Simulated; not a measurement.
# NiO: spin-wave dispersion

NiO in the cubic space group Fm3̄m, with a = 4.172 Å. Magnons computed with PBEsol with a Hubbard term (U − J = 6.0 eV on Ni, a chosen value on which the result depends), from exchange couplings between the atomic moments.

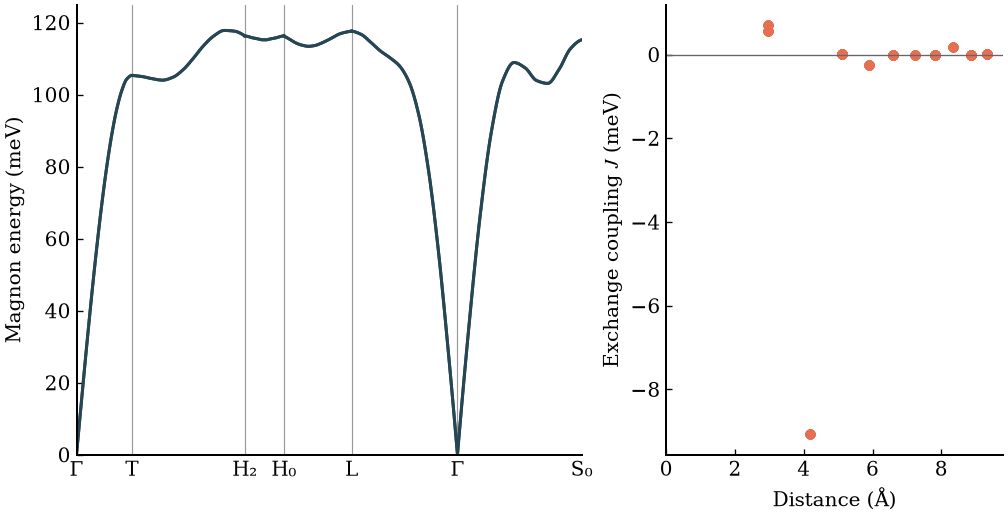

The order computed is antiferromagnetic, with moments of 1.65 μB on Ni. Of the magnetic orders that were compared for this material it has the lowest energy; the real crystal may still order differently. Two branches, one for each magnetic atom of the cell and coinciding, reach up to 117.8 meV, between H₂ and T, about 18 % of the way from H₂. From Γ towards T the energy starts out roughly in proportion to the wavevector, as it should in an antiferromagnet. The right-hand panel shows the strongest couplings. The largest, −9.1 meV between Ni atoms 4.17 Å apart, favours antiparallel moments. Energies are minus the sum of J e·e′ over all pairs, each counted twice, with unit vectors e. The energy of a magnon is set by couplings divided by the moment that turns. Here that is 1.9 μB an atom, more than the 1.6 μB inside the region counted as the atom: part of the spin density lies outside it. The path runs in the Brillouin zone of the magnetic cell, which is smaller than that of the crystal. Spin–orbit coupling, which would open a small gap at Γ, is left out.

Run time: 8.9 min on 4 threads of Intel Xeon Platinum 8259CL at 2.50GHz (Skylake/Cascade Lake), shared host (SCF, exchange couplings and bands, from a saved state, PBEsol+U, spin-polarised, NiO, 4 atoms, k-mesh 12×12×6, cutoff 420 eV). The earlier runs whose files it reads are not counted.
